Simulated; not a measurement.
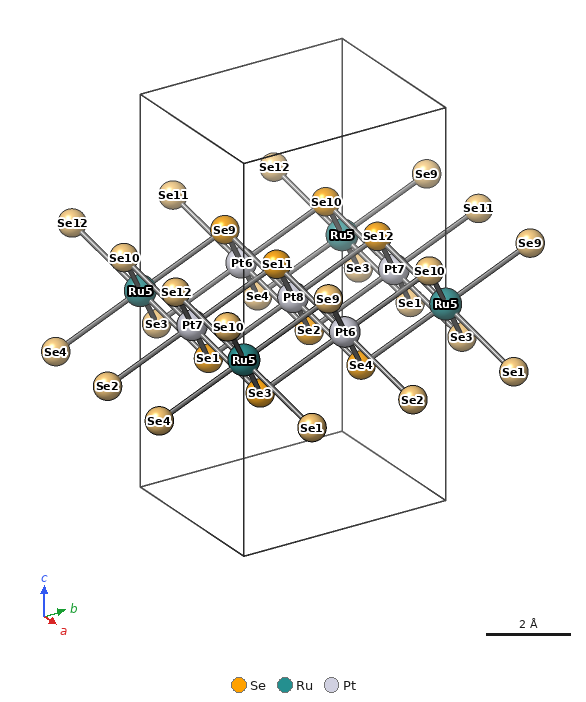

**Figure 1.** The structure as given in the input (ball-and-stick view of the cell of the calculation, with the vacuum cut short, seen slightly off an axis; neighbours outside the cell are drawn fainter; atoms are numbered from 1 in the order of the input). An atom can appear more than once, as a periodic image. Near neighbours in the periodic cell (some may lie outside the picture): Se has 2 Pt at 2.52 Å and 1 Ru at 2.52 Å; Se has 3 Pt at 2.52 Å; Ru has 6 Se at 2.52 Å; Pt has 6 Se at 2.52 Å.

Geometry relaxation, with input and output: RuPt$_{3}$Se$_{8}$ (part 1 of 3)

RuPt$_{3}$Se$_{8}$ (slab, 12 atoms in the cell), computed with DFT PBE+D3(BJ), scalar-relativistic, plane waves, PAW, spin-polarised.

The structure derives from an entry of the Crystallography Open Database. It belongs to a series of runs on one base structure; here: Ru in place of Pt, atoms relaxed. Figures and captions count atoms from 1; the log counts them from 0 in places.

## Input file
```yaml
crystal:
  lattice:
    - [7.4143877315, 0.0, 0.0]
    - [-3.7071938657, 6.4210481289, 0.0]
    - [0.0, 0.0, 22.6488603796]
  atoms:
    - { symbol: Se, position: [0.3333333333, 0.1666666667, 0.4415233187] }
    - { symbol: Se, position: [0.3333333333, 0.6666666667, 0.4415233187] }
    - { symbol: Se, position: [0.8333333333, 0.1666666667, 0.4415233187] }
    - { symbol: Se, position: [0.8333333333, 0.6666666667, 0.4415233187] }
    - { symbol: Ru, position: [0.0, 0.0, 0.4999999969], spin: 1.0 }
    - { symbol: Pt, position: [0.0, 0.5, 0.4999999969] }
    - { symbol: Pt, position: [0.5, 0.0, 0.4999999969] }
    - { symbol: Pt, position: [0.5, 0.5, 0.4999999969] }
    - { symbol: Se, position: [0.1666666667, 0.3333333333, 0.5584766813] }
    - { symbol: Se, position: [0.1666666667, 0.8333333333, 0.5584766813] }
    - { symbol: Se, position: [0.6666666667, 0.3333333333, 0.5584766813] }
    - { symbol: Se, position: [0.6666666667, 0.8333333333, 0.5584766813] }
basis:
  ecutwfc: 420.0
  fft_grid_basis: typed
kpoints:
  mp_grid: { grid: [6, 6, 1] }
hamiltonian:
  xc: pbe
  dispersion: d3bj
  pseudopotentials: { kind: paw }
scf:
  occupations: { method: gaussian, width: 0.05 }
output:
  forces: true
  eigenvalues: true
  populations: true
efield:
  axis: 3
  dipole_correction: true
  ramp_width: 0.04
magnetization:
  spin_polarized: true
relax:
  adjacent_minimum: "off"
  f_tol: 0.04
  max_steps: 40
```

Hardware: 4 threads of Arm Neoverse V2, 24 GiB of memory available, shared host.

Launched with:
```bash
dft run input.yaml --threads 4 --pin off --max-ram 8847MiB --backend cpu --events-out ev --progress --plain --runs-dir out
```

## What the program printed
```
Engine: dft, aarch64-unknown-linux-gnu
Pseudopotentials: kind: paw
Pseudopotential: Se, paw, valence charge 16, recommended cutoff 420 eV (normal), Se.paw
Pseudopotential: Ru, paw, valence charge 16, recommended cutoff 420 eV (normal), Ru.paw
Pseudopotential: Pt, paw, valence charge 18, recommended cutoff 420 eV (normal), Pt.paw
Functional definition: PBE
  parameter kappa = 0.804
  parameter beta = 0.06672455060314922
  exchange = pbe_x(kappa = kappa, mu = beta*pi^2/3)
  correlation = pbe_c(beta = beta)
Crystal: 12 atoms, lattice volume = 1078.270 Å³
Basis set: ecut = 420 eV, 21147 PW (Γ), exchange–correlation on 100×100×320 points (8 copies of the dense FFT grid, shifted against one another)
Bands: 120, of which v1, the nominal top of the filled ones, is band 99 counted from 1 (98 counted from 0)
Symmetry: 6 space group operations
k-points: 7 of 36 (time reversal used)
Non-local potential: Se, projectors of the file, l = 0: 2, l = 1: 2, l = 2: 3, l = 3: 1
Non-local potential: Ru, projectors of the file, l = 0: 3, l = 1: 2, l = 2: 2, l = 3: 1
Non-local potential: Pt, projectors of the file, l = 0: 3, l = 1: 2, l = 2: 2, l = 3: 1
PAW form: soft (Blöchl's): semilocal exchange-correlation on the pseudo side does not see the compensation charge
PAW one-centre angular grid: Se, 590 points (default); XC on 64 Gauss nodes
PAW one-centre angular grid: Ru, 590 points (default); XC on 64 Gauss nodes
PAW one-centre angular grid: Pt, 590 points (default); XC on 64 Gauss nodes
Initial density: superposition of atomic densities (neutral atoms: chi_scale 0, normalization atom)
Starting moments: Σ|m| = 1 μB on 1 of 12 sites
Initial wavefunctions: pseudopotential atomic-orbital guess
Functional: x = pbe(κ = 0.804, μ = 0.2195149727645171), c = pbe(β = 0.06672455060314922)
SCF iter   1: F=—  HF=-87210.672738 eV  |F-HF|=—  |Δ(HF+E_count)|=         —  Δρ=1.97e-2 (↑1.97e-2 ↓1.91e-2)  dr2=1.79e1  dr2_m=3.69e-2  M=1.258 μB ∫|m|=1.342 μB  β_m=1.00  ethr=3.10e-3  p=-0.000 e·Å  D=-5.42e-13 V/Å  ΔV_dip=0.00 eV  dr2_dipole=6.28e-9  V_vac-E_F(+/−)=5.62/5.62 eV  ⟨swp⟩=6.9  Hψ=6450  notcnv=0  defer=7
Mixer restart at iter 1: flushing history
efield: sawtooth ramp at fractional position 0.9800 (placed from the atoms, in the widest stretch of the axis that holds none; the zero of the levels goes with the place), width 0.0400; the density the first Hamiltonian is built on has a dipole p = -0.000 e·Å; the dipole correction subtracts the counter field D = -5.42e-13 V/Å, which shifts the + side's vacuum level by +0.00 eV against the − side's; the planar-averaged density in the ramp window peaks in size at 1.1e-5 e/Å³
preconditioner: auto → LDOS  [metal: Δε(μ)=0.019 eV  Ē_g=9.119 eV  σ=0.050 eV  W_gap=0.21  n_scr=176 (ndim 8)  ℏωp=10.5 eV  f_vac=0.726  D(μ)=10.24/eV (n_scr^D=50)]
spin=Collinear: LDOS preconditioning applied to the charge; magnetization (m = ρ↑ − ρ↓) channel mixes plain (no charge-response kernel on spin).
SCF iter   2: F=—  HF=-87208.423178 eV  |F-HF|=—  |Δ(HF+E_count)|=    2.25e0  Δρ=1.18e-2 (↑1.18e-2 ↓1.17e-2)  dr2=6.73e0  dr2_m=7.35e-3  M=1.563 μB ∫|m|=1.633 μB  β_m=0.48  ethr=3.10e-3  p=0.000 e·Å  D=9.60e-7 V/Å  ΔV_dip=-0.00 eV  dr2_dipole=1.61e-11  V_vac-E_F(+/−)=5.64/5.64 eV  ⟨swp⟩=2.0  Hψ=2273  notcnv=0  defer=173
density mixer auto → msr1: a metal under ldos (density of states about μ 1.07 of a free-electron gas's, 176 screened modes)
SCF iter   3: F=—  HF=-87207.311931 eV  |F-HF|=—  |Δ(HF+E_count)|=    1.11e0  Δρ=3.77e-3 (↑3.77e-3 ↓3.40e-3)  dr2=5.01e-1  dr2_m=1.19e-2  M=1.979 μB ∫|m|=2.070 μB  β_m=0.64  ethr=3.10e-3  p=-0.000 e·Å  D=-2.13e-6 V/Å  ΔV_dip=0.00 eV  dr2_dipole=2.62e-9  V_vac-E_F(+/−)=5.56/5.56 eV  ⟨swp⟩=2.0  Hψ=2166  notcnv=0  defer=173
SCF iter   4: F=—  HF=-87207.337509 eV  |F-HF|=—  |Δ(HF+E_count)|=   2.56e-2  Δρ=1.19e-3 (↑1.14e-3 ↓1.19e-3)  dr2=2.12e-2  dr2_m=2.78e-3  M=1.997 μB ∫|m|=2.103 μB  β_m=0.68  ethr=2.53e-4  p=0.000 e·Å  D=4.76e-6 V/Å  ΔV_dip=-0.00 eV  dr2_dipole=1.57e-9  V_vac-E_F(+/−)=5.52/5.52 eV  ⟨swp⟩=2.2  Hψ=2529  notcnv=0  defer=173
SCF iter   5: F=—  HF=-87207.354450 eV  |F-HF|=—  |Δ(HF+E_count)|=         —  Δρ=5.95e-4 (↑5.95e-4 ↓5.76e-4)  dr2=1.86e-3  dr2_m=2.83e-3  M=2.000 μB ∫|m|=2.111 μB  β_m=0.68  ethr=1.07e-5  p=0.000 e·Å  D=4.03e-8 V/Å  ΔV_dip=-0.00 eV  dr2_dipole=2.20e-12  V_vac-E_F(+/−)=5.47/5.47 eV  ⟨swp⟩=2.0  Hψ=3145  notcnv=0  defer=173
SCF iter   6: F=—  HF=-87207.356099 eV  |F-HF|=—  |Δ(HF+E_count)|=   1.65e-3  Δρ=2.72e-4 (↑2.12e-4 ↓2.72e-4)  dr2=3.59e-4  dr2_m=5.15e-4  M=2.000 μB ∫|m|=2.113 μB  β_m=0.84  ethr=9.37e-7  p=-0.000 e·Å  D=-5.89e-8 V/Å  ΔV_dip=0.00 eV  dr2_dipole=5.88e-13  V_vac-E_F(+/−)=5.49/5.49 eV  ⟨swp⟩=2.7  Hψ=3078  notcnv=0  defer=173
SCF iter   7: F=—  HF=-87207.356428 eV  |F-HF|=—  |Δ(HF+E_count)|=   3.29e-4  Δρ=1.08e-4 (↑1.08e-4 ↓7.70e-5)  dr2=7.80e-4  dr2_m=2.66e-5  M=2.000 μB ∫|m|=2.114 μB  β_m=0.66  ethr=1.81e-7  p=-0.000 e·Å  D=-8.67e-8 V/Å  ΔV_dip=0.00 eV  dr2_dipole=3.51e-12  V_vac-E_F(+/−)=5.47/5.47 eV  ⟨swp⟩=3.0  Hψ=3333  notcnv=0  defer=173
SCF iter   8: F=—  HF=-87207.356206 eV  |F-HF|=—  |Δ(HF+E_count)|=   2.23e-4  Δρ=2.02e-5 (↑2.02e-5 ↓1.01e-5)  dr2=9.84e-6  dr2_m=1.04e-6  M=2.000 μB ∫|m|=2.114 μB  β_m=0.74  ethr=1.81e-7  p=0.000 e·Å  D=4.42e-7 V/Å  ΔV_dip=-0.00 eV  dr2_dipole=2.91e-11  V_vac-E_F(+/−)=5.49/5.49 eV  ⟨swp⟩=2.2  Hψ=2559  notcnv=0  defer=173
SCF iter   9: F=-87207.356213 eV  HF=-87207.356213 eV  |F-HF|=2.23e-7  |Δ(HF+E_count)|=   7.35e-6  Δρ=5.31e-6 (↑5.31e-6 ↓3.98e-6)  dr2=1.76e-6  dr2_m=3.95e-8  M=2.000 μB ∫|m|=2.115 μB  ethr=4.97e-9  p=-0.000 e·Å  D=-6.45e-7 V/Å  ΔV_dip=0.00 eV  dr2_dipole=2.20e-10  V_vac-E_F(+/−)=5.49/5.49 eV  ⟨swp⟩=12.9  Hψ=7553  notcnv=0
SCF 1 converged in 9 iterations: F = -87207.356213 eV  dr2 = 1.76e-6
  greatest PAW one-centre occupation: 1.000 electrons in one spin orbital (limit 2), on the Pt atom at site 7 (counted from 0), in its partial waves of l = 0
relax step   1: F+E_penalty+E_count = -87207.35621346 eV  Δ(F+E_penalty+E_count) = +0.000e0 eV  max|allowed force component| = 1.630e-1 eV/Å  Δτ_max = 0.0000 Å  (9 SCF iters, dr2 threshold 4.00e-5 eV, accepted)
Initial density: handed on by an earlier stage of this run
Starting moments: Σ|m| = 1 μB on 1 of 12 sites; this step starts from the density that it was given
Initial wavefunctions: those handed on with the density
iter 1 solved again at ethr=1.85e-6 eV; its pass at ethr=3.10e-3 eV (dr2=3.67e-3 eV) is discarded
SCF iter   1: F=—  HF=-87207.362341 eV  |F-HF|=—  |Δ(HF+E_count)|=         —  Δρ=4.36e-4 (↑4.36e-4 ↓4.34e-4)  dr2=3.77e-3  dr2_m=1.53e-4  M=2.000 μB ∫|m|=2.119 μB  β_m=1.00  ethr=1.85e-6  p=-0.000 e·Å  D=-6.45e-7 V/Å  ΔV_dip=0.00 eV  dr2_dipole=1.87e-10  V_vac-E_F(+/−)=5.50/5.50 eV  ⟨swp⟩=2.8  Hψ=4797  notcnv=0  defer=170
efield: sawtooth ramp at fractional position 0.9800 (handed on by an earlier solve), width 0.0400; the density the first Hamiltonian is built on has a dipole p = -0.000 e·Å; the dipole correction subtracts the counter field D = -6.45e-7 V/Å, which shifts the + side's vacuum level by +0.00 eV against the − side's; the planar-averaged density in the ramp window peaks in size at 1.1e-5 e/Å³
preconditioner: auto → Resta (q_TF=auto, 2.057 Å⁻¹)  ε∞=2.3  [insulator: Δε(μ)=0.072 eV  Ē_g=9.051 eV  σ=0.050 eV  W_gap=0.68  n_scr=176 (ndim 8)  ℏωp=10.5 eV  f_vac=0.731  D(μ)=3.20/eV (n_scr^D=4)  ε∞_Penn≈2.3  vacuum switching on, ρ_ref=5.9e-3 e/Å³]
spin=Collinear: Resta preconditioning applied to the charge; magnetization (m = ρ↑ − ρ↓) channel mixes plain (no charge-response kernel on spin).
SCF iter   2: F=—  HF=-87207.363584 eV  |F-HF|=—  |Δ(HF+E_count)|=   1.24e-3  Δρ=2.93e-4 (↑2.93e-4 ↓2.93e-4)  dr2=1.67e-3  dr2_m=1.07e-5  M=2.000 μB ∫|m|=2.121 μB  β_m=1.00  ethr=1.85e-6  p=0.000 e·Å  D=4.07e-7 V/Å  ΔV_dip=-0.00 eV  dr2_dipole=5.69e-11  V_vac-E_F(+/−)=5.49/5.49 eV  ⟨swp⟩=1.8  Hψ=1733  notcnv=0  defer=170  κ⁻¹=1.0e0(r=1)
density mixer auto → broyden: gapped, with many states about μ (density of states about μ 0.92 of a free-electron gas's, 176 screened modes)
SCF iter   3: F=—  HF=-87207.364970 eV  |F-HF|=—  |Δ(HF+E_count)|=   1.39e-3  Δρ=1.12e-4 (↑1.08e-4 ↓1.12e-4)  dr2=2.60e-4  dr2_m=4.05e-6  M=2.000 μB ∫|m|=2.121 μB  β_m=1.00  ethr=8.45e-7  p=-0.000 e·Å  D=-8.45e-7 V/Å  ΔV_dip=0.00 eV  dr2_dipole=2.67e-10  V_vac-E_F(+/−)=5.48/5.48 eV  ⟨swp⟩=2.0  Hψ=2226  notcnv=0  defer=171  κ⁻¹=4.9e-2(r=2)
SCF iter   4: F=—  HF=-87207.365266 eV  |F-HF|=—  |Δ(HF+E_count)|=   2.96e-4  Δρ=3.33e-5 (↑3.33e-5 ↓3.33e-5)  dr2=3.96e-5  dr2_m=1.82e-7  M=2.000 μB ∫|m|=2.121 μB  β_m=1.00  ethr=1.31e-7  p=0.000 e·Å  D=1.42e-6 V/Å  ΔV_dip=-0.00 eV  dr2_dipole=4.40e-10  V_vac-E_F(+/−)=5.48/5.48 eV  ⟨swp⟩=2.0  Hψ=2326  notcnv=0  defer=171  κ⁻¹=9.5e-3(r=3)
SCF iter   5: F=—  HF=-87207.365314 eV  |F-HF|=—  |Δ(HF+E_count)|=   4.83e-5  Δρ=1.66e-5 (↑1.64e-5 ↓1.66e-5)  dr2=1.04e-5  dr2_m=9.99e-8  M=2.000 μB ∫|m|=2.121 μB  β_m=1.00  ethr=2.00e-8  p=-0.000 e·Å  D=-8.17e-7 V/Å  ΔV_dip=0.00 eV  dr2_dipole=3.40e-10  V_vac-E_F(+/−)=5.47/5.47 eV  ⟨swp⟩=2.8  Hψ=2359  notcnv=0  defer=172  κ⁻¹=1.9e-3(r=4)
SCF iter   6: F=—  HF=-87207.365332 eV  |F-HF|=—  |Δ(HF+E_count)|=   1.74e-5  Δρ=7.44e-6 (↑7.44e-6 ↓6.90e-6)  dr2=1.84e-6  dr2_m=6.12e-8  M=2.000 μB ∫|m|=2.121 μB  β_m=1.00  ethr=5.24e-9  p=0.000 e·Å  D=1.32e-6 V/Å  ΔV_dip=-0.00 eV  dr2_dipole=4.25e-10  V_vac-E_F(+/−)=5.47/5.47 eV  ⟨swp⟩=2.5  Hψ=2442  notcnv=0  defer=173  κ⁻¹=3.4e-4(r=5)
SCF iter   7: F=—  HF=-87207.365335 eV  |F-HF|=—  |Δ(HF+E_count)|=   3.17e-6  Δρ=4.21e-6 (↑3.85e-6 ↓4.21e-6)  dr2=6.26e-7  dr2_m=6.57e-9  M=2.000 μB ∫|m|=2.121 μB  β_m=1.00  ethr=9.31e-10  p=-0.000 e·Å  D=-1.41e-6 V/Å  ΔV_dip=0.00 eV  dr2_dipole=8.10e-10  V_vac-E_F(+/−)=5.47/5.47 eV  ⟨swp⟩=2.9  Hψ=2361  notcnv=0  defer=173  κ⁻¹=9.1e-5(r=6)
SCF iter   8: F=—  HF=-87207.365336 eV  |F-HF|=—  |Δ(HF+E_count)|=   7.80e-7  Δρ=5.34e-6 (↑2.88e-6 ↓5.34e-6)  dr2=1.68e-6  dr2_m=2.60e-8  M=2.000 μB ∫|m|=2.121 μB  β_m=1.00  ethr=3.16e-10  p=0.000 e·Å  D=1.86e-6 V/Å  ΔV_dip=-0.00 eV  dr2_dipole=1.49e-9  V_vac-E_F(+/−)=5.47/5.47 eV  ⟨swp⟩=2.5  Hψ=2581  notcnv=0  defer=173  κ⁻¹=4.1e-5(r=7)
SCF iter   9: F=-87207.365336 eV  HF=-87207.365336 eV  |F-HF|=2.49e-8  |Δ(HF+E_count)|=   1.08e-7  Δρ=1.15e-6 (↑1.15e-6 ↓1.11e-6)  dr2=7.77e-8  dr2_m=5.22e-10  M=2.000 μB ∫|m|=2.121 μB  ethr=3.16e-10  p=-0.000 e·Å  D=-4.47e-7 V/Å  ΔV_dip=0.00 eV  dr2_dipole=2.12e-10  V_vac-E_F(+/−)=5.47/5.47 eV  ⟨swp⟩=11.6  Hψ=6689  notcnv=0
SCF 2 converged in 9 iterations: F = -87207.365336 eV  dr2 = 7.77e-8
```

The PBE+D3(BJ) relaxation behind this (12 atoms in its input) needed 2.6 min on 4 threads of Arm Neoverse V2. The machine was shared with other jobs. The program was a development build.
